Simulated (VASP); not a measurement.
# The band structure of AlNi₃ by spin

AlNi₃ in the cubic space group Pm3̄m; a = 3.517 Å. A PBEsol calculation by VASP (6 × 6 × 6 k-points). The cell of 4 atoms carries a moment of 0.72 μB. Zero is the Fermi level, the same for both spins.

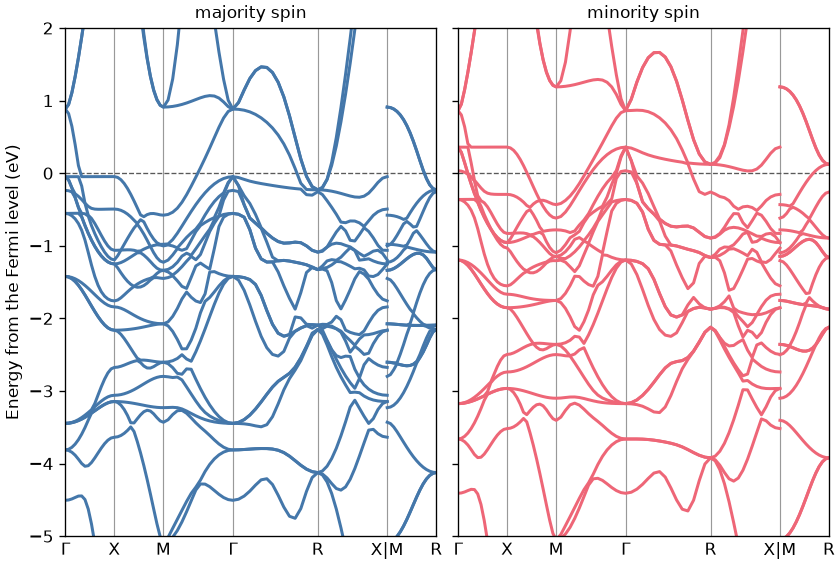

Three majority bands cross the Fermi level. Five minority bands cross the Fermi level. The bands are those of this one magnetic state; whether another order of the moments lies lower isn't tested here.

Cost of the run (VASP, SCF and bands, PBEsol, spin-polarised, AlNi3, 4 atoms, k-mesh 6×6×6, cutoff 400 eV): 11 s of wall time on 8 MPI ranks of Intel Xeon 6975P-C (Granite Rapids), shared host.
